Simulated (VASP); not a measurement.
# TiSi₂: projected density of states

TiSi₂, orthorhombic, space group Fddd (No. 70), with a = 4.748 Å, b = 8.163 Å and c = 8.454 Å. Computed with PBE in VASP (9 × 9 × 9 k-points). The curves are smoothed (Gaussian, σ = 0.1 eV). Projections count the spheres around the atoms, so they don't add up to the total; percentages are shares of the projected part. Zero is the Fermi level. Bands go on below the plot.

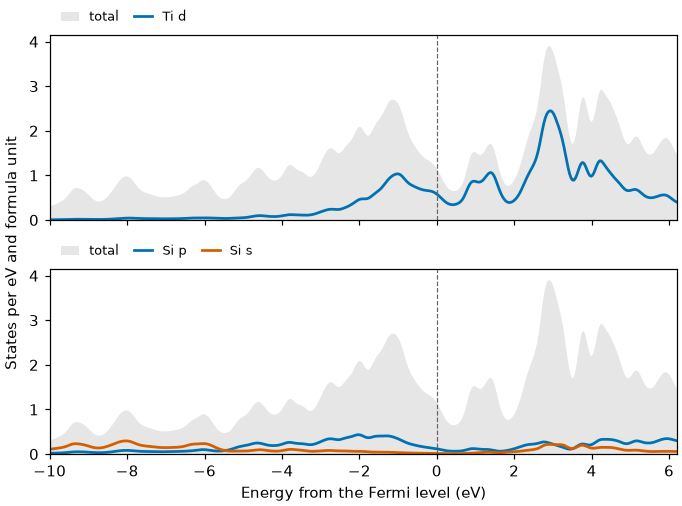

At the Fermi level lie 1.1 states per eV and formula unit, mostly Ti d (81 %) with Si p (17 %). The highest peak of filled states in the plot, at about −1.2 eV, is mostly Ti d (70 %) with Si p (28 %).

Run time: 2.5 min on 2 MPI ranks of Intel Xeon Platinum 8488C (Sapphire Rapids), shared host (VASP, SCF and DOS, PBE with dispersion, TiSi2, 6 atoms, k-mesh 9×9×9, cutoff 400 eV).
